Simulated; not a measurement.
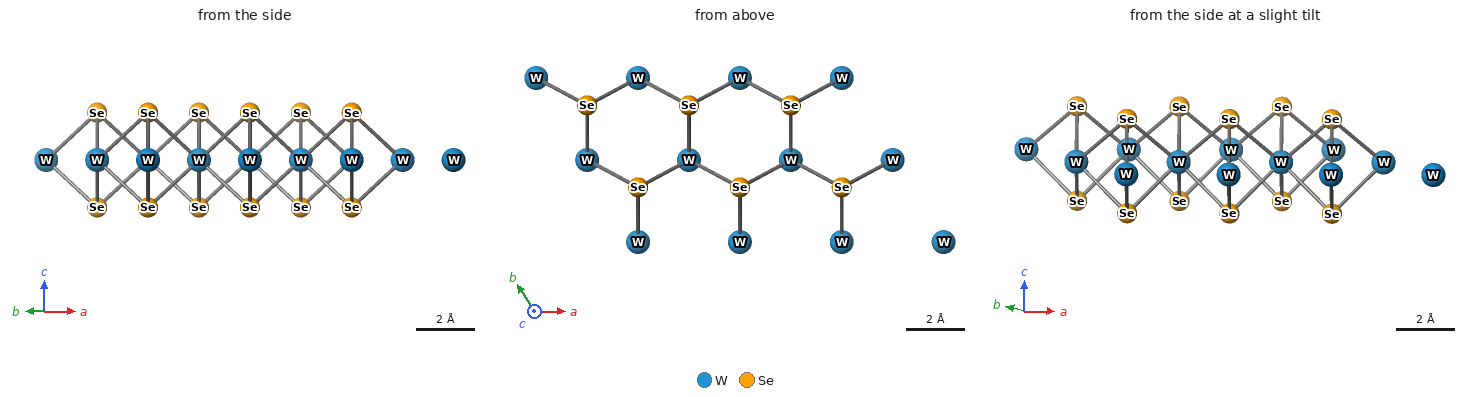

A ball-and-stick picture of a periodic sheet, seen from the side, from above and from the side at a slight tilt. The surface normal points up in side views; the vacuum is left out. 3×2 cells are drawn in the plane, with atoms at the edges repeated.

The cell holds 1 W, 2 Se.

What is exposed at the top and at the bottom?

Answer. The top face ends in Se, the bottom face in Se. The two faces are alike.

How thick is it?

Answer. About 3.3 Å from the lowest to the highest atom.

What layers make up the slab, from top to bottom?

Answer. Three planes: Se / W / Se.

Describe the coordination and connectivity.

Answer. W bonds to six Se in a trigonal prismatic arrangement at about 2.5 to 2.6 Å. Se is surrounded by three W in a trigonal pyramidal arrangement at about 2.5 to 2.6 Å. Not all metal-metal contacts are counted. The bonds build WSe2 layers parallel to the surface.

The structure was taken from a structure listed in the Materials Project. The cell was then strained or its atoms displaced on purpose. The program was used for an electronic-structure calculation on it.

At this level of theory the run's own cell isn't at rest (forces up to 0.8 eV/Å), so its distances can differ from those at equilibrium, the more so the softer the solid.

Run time: the PBEsol single point behind this (3 atoms in its input) took 57 s on one thread of Intel Xeon at 2.5 GHz (Skylake/Cascade Lake), with a peak memory of 0.61 GiB. Launch command: `dft run input.yaml --threads 1 --pin off --max-ram 2560MiB --backend cpu --events-out ev --progress --plain --runs-dir out`. The host was shared with other jobs. The program was a development build.
